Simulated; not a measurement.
## Run report: MgF₂, field-gradient calculation

The run: field-gradient calculation of MgF₂ (12 atoms in the cell). Method and program: DFT, r2SCAN, plane-wave PAW, default files, scalar-relativistic, frozen cores, no spin polarisation.

It belongs to a series of runs on one base structure; here: functional r2SCAN at the relaxed positions.

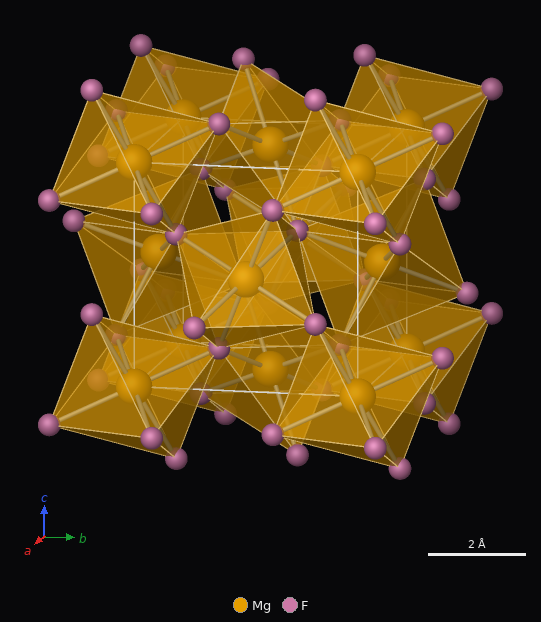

**Figure 1.** The structure as given in the input (polyhedral view of the cell of the calculation, seen slightly off an axis; polyhedra are completed across the faces of the cell).

Input file
```yaml
crystal:
  lattice:
    - [4.7615, 0.0, 0.0]
    - [0.0, 4.7615, 0.0]
    - [0.0, 0.0, 4.7615]
  atoms:
    - { symbol: Mg, position: [0.0, 0.0, 0.0] }
    - { symbol: Mg, position: [0.5, 0.0, 0.5] }
    - { symbol: Mg, position: [0.5, 0.5, 0.0] }
    - { symbol: Mg, position: [0.0, 0.5, 0.5] }
    - { symbol: F, position: [0.3451, 0.3451, 0.3451] }
    - { symbol: F, position: [0.1549, 0.6549, 0.8451] }
    - { symbol: F, position: [0.8451, 0.1549, 0.6549] }
    - { symbol: F, position: [0.6549, 0.8451, 0.1549] }
    - { symbol: F, position: [0.6549, 0.6549, 0.6549] }
    - { symbol: F, position: [0.8451, 0.3451, 0.1549] }
    - { symbol: F, position: [0.1549, 0.8451, 0.3451] }
    - { symbol: F, position: [0.3451, 0.1549, 0.8451] }
kpoints:
  mp_grid: { grid: [4, 4, 4] }
scf:
  occupations: { method: fermi_dirac, width: 0.02 }
hamiltonian:
  xc: r2scan
  pseudopotentials: { kind: paw, frozen_core: stored }
output:
  forces: true
  stress: true
  populations: true
  efg: { quadrupole_moments_barn: { Mg: 0.1994 } }
```

Machine: 1 thread of Intel Xeon (Granite Rapids), 64 GiB of memory available, shared host.

Launched with:
```bash
dft run input.yaml --threads 1 --pin off --max-ram 3072MiB --backend cpu --events-out ev --progress --plain --runs-dir out
```

The program's output
```
Engine: dft, x86_64-unknown-linux-gnu
Pseudopotentials: kind: paw
Pseudopotential: Mg, paw, valence charge 10, recommended cutoff 500 eV (meta_gga), Mg.paw
Pseudopotential: F, paw, valence charge 7, recommended cutoff 500 eV (meta_gga), F.paw
Functional definition: r2SCAN
  parameter k0 = 0.174
  parameter k1 = 0.065
  parameter a1 = 4.9479
  exchange = r2scan_x(k0 = k0, k1 = k1, a1 = a1)
  correlation = r2scan_c
Crystal: 12 atoms, lattice volume = 107.952 Å³
Basis set: ecut = 500 eV, 2777 PW (Γ), exchange–correlation on 144×144×144 points (64 copies of the dense FFT grid, shifted against one another)
Bands: 60, of which v1, the nominal top of the filled ones, is band 48 counted from 1 (47 counted from 0)
Symmetry: 24 space group operations
Space group: Pa-3 (ITA 205), of the structure as read, at distance tolerance 4.8e-5 Å
k-points: 11 of 64
Non-local potential: Mg, projectors of the file, l = 0: 3, l = 1: 2, l = 2: 1
Non-local potential: F, projectors of the file, l = 0: 2, l = 1: 2, l = 2: 1
PAW form: soft (Blöchl's): semilocal exchange-correlation on the pseudo side does not see the compensation charge
PAW frozen core: Mg, as the file was generated: the input asks for it (`frozen_core: stored`)
PAW frozen core: F, as the file was generated: the input asks for it (`frozen_core: stored`)
PAW one-centre angular grid: Mg, 302 points (default); XC on 224 Gauss nodes
PAW one-centre angular grid: F, 302 points (default); XC on 160 Gauss nodes
Initial density: superposition of atomic densities (neutral atoms: chi_scale 0, normalization atom), corrected by the library's trained network
Initial wavefunctions: pseudopotential atomic-orbital guess
Functional: x = r2scan, c = r2scan; τ floored in thin density (d = 2e-4 eV/Å³)
SCF iter   1: F=—  HF=-14204.987321 eV  |F-HF|=—  |Δ(HF+E_count)|=         —  Δρ=9.61e-3  dr2=6.32e-2  dr2_τ=3.51e-1  ethr=1.77e-3  ⟨swp⟩=7.2  Hψ=2962  notcnv=0  defer=8
preconditioner: auto → Resta (q_TF=auto, 2.675 Å⁻¹)  ε∞=2.6  [insulator: Δε(μ)=9.056 eV  Ē_g=22.474 eV  σ=0.020 eV  W_gap=1.00  n_scr=32 (ndim 8)  ℏωp=28.6 eV  f_vac=0.000  D(μ)=0.00/eV (n_scr^D=0)  ε∞_Penn≈2.6]
SCF iter   2: F=—  HF=-14205.270572 eV  |F-HF|=—  |Δ(HF+E_count)|=   2.83e-1  Δρ=4.53e-3  dr2=1.09e-2  dr2_τ=1.73e-3  ethr=6.58e-5  ⟨swp⟩=3.0  Hψ=1363  notcnv=0  defer=72
SCF iter   3: F=—  HF=-14205.270617 eV  |F-HF|=—  |Δ(HF+E_count)|=   4.45e-5  Δρ=1.24e-3  dr2=9.90e-4  dr2_τ=1.21e-4  ethr=1.14e-5  ⟨swp⟩=3.0  Hψ=1141  notcnv=0  defer=72
SCF iter   4: F=—  HF=-14205.270510 eV  |F-HF|=—  |Δ(HF+E_count)|=   1.07e-4  Δρ=2.51e-4  dr2=3.26e-5  dr2_τ=6.01e-6  ethr=1.03e-6  ⟨swp⟩=2.7  Hψ=939  notcnv=0  defer=72
SCF iter   5: F=—  HF=-14205.270502 eV  |F-HF|=—  |Δ(HF+E_count)|=   7.73e-6  Δρ=5.19e-5  dr2=2.22e-6  dr2_τ=4.10e-7  ethr=3.40e-8  ⟨swp⟩=2.0  Hψ=856  notcnv=0  defer=72
SCF iter   6: F=-14205.270503 eV  HF=-14205.270503 eV  |F-HF|=3.50e-8  |Δ(HF+E_count)|=   5.29e-7  Δρ=9.32e-6  dr2=5.04e-8  dr2_τ=2.02e-8  ethr=1.04e-10  ⟨swp⟩=9.3  Hψ=3612  notcnv=0
SCF 1 converged in 6 iterations: F = -14205.270503 eV  dr2 = 5.04e-8
  greatest PAW one-centre occupation: 1.000 electrons in one spin orbital (limit 2), on the Mg atom at site 3 (counted from 0), in its partial waves of l = 0
```

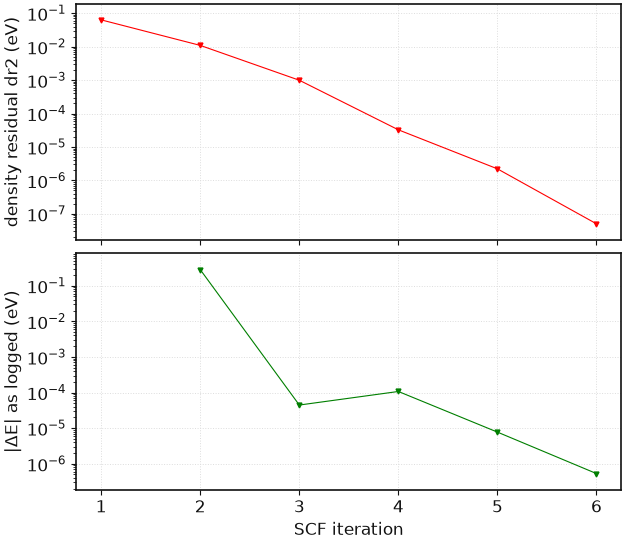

**Figure 2.** Convergence of the self-consistent field: density residual dr2 and size of the energy change against the SCF iteration. The residual falls at every step.

```
SCF converged after 6 iterations
Free energy (F): -14205.270503 eV
Harris-Foulkes:  -14205.270503 eV  (|F-HF|=3.50e-8)
Internal energy: -14205.270503 eV  (E = F + TS)
E sigma→0 (E₀):  -14205.270503 eV
Fermi energy:    8.639779 eV
--- Per-component energies (eV) ---
  E_band       = -1538.210573
  E_kinetic    = 2000.836974
  E_local      = -9439.952968  (includes V_loc(G=0)·N_el)
  E_nonlocal   = 965.514571
  E_hartree    = 3345.553563
  E_xc         = -755.357789
  E_vxc        = -1104.332122  (∫ρ·V_xc dr)
  E_paw        = -2812.140325  (= ΣΔE_a)
  E_vpaw       = -729.915295  (= ΣTr[D̂ρ^β])
  E_aug_tail   = 0.007949  (compensation charges beyond the density's cutoff)
  E_vtau       = 78.517765  (kinetic-family band-sum trace: ∫τ·v_τ [+ j·A + Jᵃ·Aᵃ] dr)
  E_ewald      = -7509.732478
  E_smearing   = -0.000000  (= −TS)
  E_closure    = -0.000000  (closes the sum)
  Σ components = -14205.270503   (vs F -14205.270503, Δ=0.00e0)
--- Forces (eV/Å), atoms counted from 1 ---
  atom   1  Mg     0.00000000    -0.00000000     0.00000000
  atom   2  Mg     0.00000000    -0.00000000    -0.00000000
  atom   3  Mg     0.00000000    -0.00000000    -0.00000000
  atom   4  Mg     0.00000000    -0.00000000    -0.00000000
  atom   5  F     -0.01285884    -0.01285884    -0.01285884
  atom   6  F      0.01285884     0.01285884    -0.01285884
  atom   7  F     -0.01285884     0.01285884     0.01285884
  atom   8  F      0.01285884    -0.01285884     0.01285884
  atom   9  F      0.01285884     0.01285884     0.01285884
  atom  10  F     -0.01285884    -0.01285884     0.01285884
  atom  11  F      0.01285884    -0.01285884    -0.01285884
  atom  12  F     -0.01285884     0.01285884    -0.01285884
  max |Σ_I F_I| component: 1.91e-17 eV/Å
--- Stress (GPa, compression-positive) ---
       15.618362      -0.000000       0.000000
       -0.000000      15.618362       0.000000
        0.000000       0.000000      15.618362
  P = ⅓ Tr σ = 15.6184 GPa (156.184 kbar)
--- PAW observables at the nuclei: V_zz in 10²¹ V/m², potentials from the cell's mean, atoms counted from 1 ---
  atom   1  Mg V_zz =    +1.512457   η = 0.0000   by run symmetry: allowed   C_q = +7.2923 MHz
            electrostatic potential = -1103.858685 V   contact ρ = none
  atom   2  Mg V_zz =    +1.512457   η = 0.0000   by run symmetry: allowed   C_q = +7.2923 MHz
            electrostatic potential = -1103.858685 V   contact ρ = none
  atom   3  Mg V_zz =    +1.512457   η = 0.0000   by run symmetry: allowed   C_q = +7.2923 MHz
            electrostatic potential = -1103.858685 V   contact ρ = none
  atom   4  Mg V_zz =    +1.512457   η = 0.0000   by run symmetry: allowed   C_q = +7.2923 MHz
            electrostatic potential = -1103.858685 V   contact ρ = none
  atom   5  F  V_zz =    -4.730376   η = 0.0000   by run symmetry: allowed
            electrostatic potential = -738.683095 V   contact ρ = none
  atom   6  F  V_zz =    -4.730376   η = 0.0000   by run symmetry: allowed
            electrostatic potential = -738.683095 V   contact ρ = none
  atom   7  F  V_zz =    -4.730376   η = 0.0000   by run symmetry: allowed
            electrostatic potential = -738.683095 V   contact ρ = none
  atom   8  F  V_zz =    -4.730376   η = 0.0000   by run symmetry: allowed
            electrostatic potential = -738.683095 V   contact ρ = none
  atom   9  F  V_zz =    -4.730376   η = 0.0000   by run symmetry: allowed
            electrostatic potential = -738.683095 V   contact ρ = none
  atom  10  F  V_zz =    -4.730376   η = 0.0000   by run symmetry: allowed
            electrostatic potential = -738.683095 V   contact ρ = none
  atom  11  F  V_zz =    -4.730376   η = 0.0000   by run symmetry: allowed
            electrostatic potential = -738.683095 V   contact ρ = none
  atom  12  F  V_zz =    -4.730376   η = 0.0000   by run symmetry: allowed
            electrostatic potential = -738.683095 V   contact ρ = none
--- Band table (eV; the first three rows and the last of 11) ---
  k-point 0: bands = ["-68.8976", "-68.8952", "-68.8952", "-68.8952", "-34.0664", "-34.0623", "-34.0623", "-34.0623", "-34.0304", "-34.0304", "-34.0304", "-34.0085", "-34.0085", "-34.0029", "-34.0029", "-34.0029", "-18.3797", "-17.2937", "-17.2937", "-17.2937", "-17.1613", "-17.1613", "-17.1613", "-16.6488", "0.1746", "0.1746", "0.1746", "0.7168", "0.7168", "0.7168", "1.1948", "1.1948", "1.5985", "1.5985", "1.5985", "2.8971", "3.0468", "3.0468", "3.0788", "3.0788", "3.0788", "3.1522", "3.1522", "3.1522", "3.6293", "4.1639", "4.1639", "4.1639", "13.0859", "18.9414", "18.9414", "18.9414", "20.3173", "20.3173", "20.3173", "21.4687", "21.4687", "21.4687", "21.5366", "21.5366"]
  k-point 1: bands = ["-68.8972", "-68.8955", "-68.8952", "-68.8952", "-34.0649", "-34.0615", "-34.0599", "-34.0592", "-34.0305", "-34.0287", "-34.0286", "-34.0127", "-34.0078", "-34.0073", "-34.0061", "-34.0039", "-18.2508", "-17.5278", "-17.2791", "-17.2541", "-17.1822", "-17.1165", "-17.0828", "-16.7237", "0.0164", "0.3074", "0.4423", "0.5952", "0.8062", "0.9004", "0.9650", "1.4296", "1.5560", "1.6047", "2.0190", "2.6445", "2.6950", "2.8269", "3.0320", "3.0441", "3.0927", "3.1428", "3.2140", "3.4639", "3.4991", "4.0223", "4.0681", "4.1331", "13.8193", "17.4846", "18.9341", "19.3072", "20.1271", "20.3772", "20.4629", "20.8053", "21.0096", "21.1336", "21.4590", "21.7203"]
  k-point 2: bands = ["-68.8964", "-68.8964", "-68.8952", "-68.8952", "-34.0620", "-34.0620", "-34.0565", "-34.0565", "-34.0284", "-34.0284", "-34.0218", "-34.0218", "-34.0112", "-34.0112", "-34.0060", "-34.0060", "-17.9180", "-17.9180", "-17.2325", "-17.2325", "-17.1669", "-17.1669", "-16.9029", "-16.9029", "0.0451", "0.0451", "0.6759", "0.6759", "0.9806", "0.9806", "1.4585", "1.4585", "1.6746", "1.6746", "1.9833", "1.9833", "2.6652", "2.6652", "2.9580", "2.9580", "3.1054", "3.1054", "3.2679", "3.2679", "3.8224", "3.8224", "4.0602", "4.0602", "15.5127", "15.5127", "19.3671", "19.3671", "19.9254", "19.9254", "20.4898", "20.4898", "20.5846", "20.5846", "21.6936", "21.6936"]
  k-point 10: bands = ["-68.8958", "-68.8958", "-68.8958", "-68.8958", "-34.0664", "-34.0664", "-34.0664", "-34.0664", "-34.0240", "-34.0240", "-34.0240", "-34.0240", "-34.0029", "-34.0029", "-34.0029", "-34.0029", "-17.3551", "-17.3551", "-17.3551", "-17.3551", "-17.2805", "-17.2805", "-17.2805", "-17.2805", "0.5399", "0.5399", "0.5399", "0.5399", "1.4257", "1.4257", "1.4257", "1.4257", "2.0897", "2.0897", "2.0897", "2.0897", "2.6092", "2.6092", "2.6092", "2.6092", "2.9784", "2.9784", "2.9784", "2.9784", "3.6199", "3.6199", "3.6199", "3.6199", "18.1607", "18.1607", "18.1607", "18.1607", "18.5844", "18.5844", "18.5844", "18.5844", "21.6137", "21.6137", "21.6137", "21.6137"]
--- Löwdin populations: 12 sites ---
  site symbol       q [e]
     0     Mg      8.3340
     1     Mg      8.3340
     2     Mg      8.3340
     3     Mg      8.3340
     4      F      7.7876
     5      F      7.7876
     6      F      7.7876
     7      F      7.7876
     8      F      7.7876
     9      F      7.7876
    10      F      7.7876
    11      F      7.7876
  spilling = 0.003778 (of n_electrons = 96.000000)
```

File populations.tsv
```
# site	symbol	l	j	q
# orbitals = lowdin
# n_electrons = 96.000000
# spilling = 0.003778
0	Mg	0_2S	-	1.997499
0	Mg	0_3S	-	0.336846
0	Mg	1_2P	-	5.999700
1	Mg	0_2S	-	1.997499
1	Mg	0_3S	-	0.336846
1	Mg	1_2P	-	5.999700
2	Mg	0_2S	-	1.997499
2	Mg	0_3S	-	0.336846
2	Mg	1_2P	-	5.999700
3	Mg	0_2S	-	1.997499
3	Mg	0_3S	-	0.336846
3	Mg	1_2P	-	5.999700
4	F	0_2S	-	1.921945
4	F	1_2P	-	5.865700
5	F	0_2S	-	1.921945
5	F	1_2P	-	5.865700
6	F	0_2S	-	1.921945
6	F	1_2P	-	5.865700
7	F	0_2S	-	1.921945
7	F	1_2P	-	5.865700
8	F	0_2S	-	1.921945
8	F	1_2P	-	5.865700
9	F	0_2S	-	1.921945
9	F	1_2P	-	5.865700
10	F	0_2S	-	1.921945
10	F	1_2P	-	5.865700
11	F	0_2S	-	1.921945
11	F	1_2P	-	5.865700
```

Key numbers

| quantity | value |
| --- | --- |
| outcome | converged |
| space group (tolerance 0.01 Å) | Pa-3 (205) |
| electrons treated | 96 |
| free energy | −14205.2705 eV |
| Fermi energy | 8.640 eV |
| gap on the k-point mesh | 8.92 eV |
| pressure | 15.62 GPa |
| field gradient V_zz (10²¹ V/m²) | Mg 1.51, Mg 1.51, Mg 1.51, Mg 1.51, F −4.73, F −4.73, F −4.73, F −4.73 (the first 8 of 12 sites) |
| largest force (length of the vector), held atoms and coordinates included | 0.022 eV/Å |
| wall time | 8.9 s |
| peak memory | 0.58 GiB |

The cell is under a pressure of 15.6 GPa at this level, so it is not at its equilibrium volume.
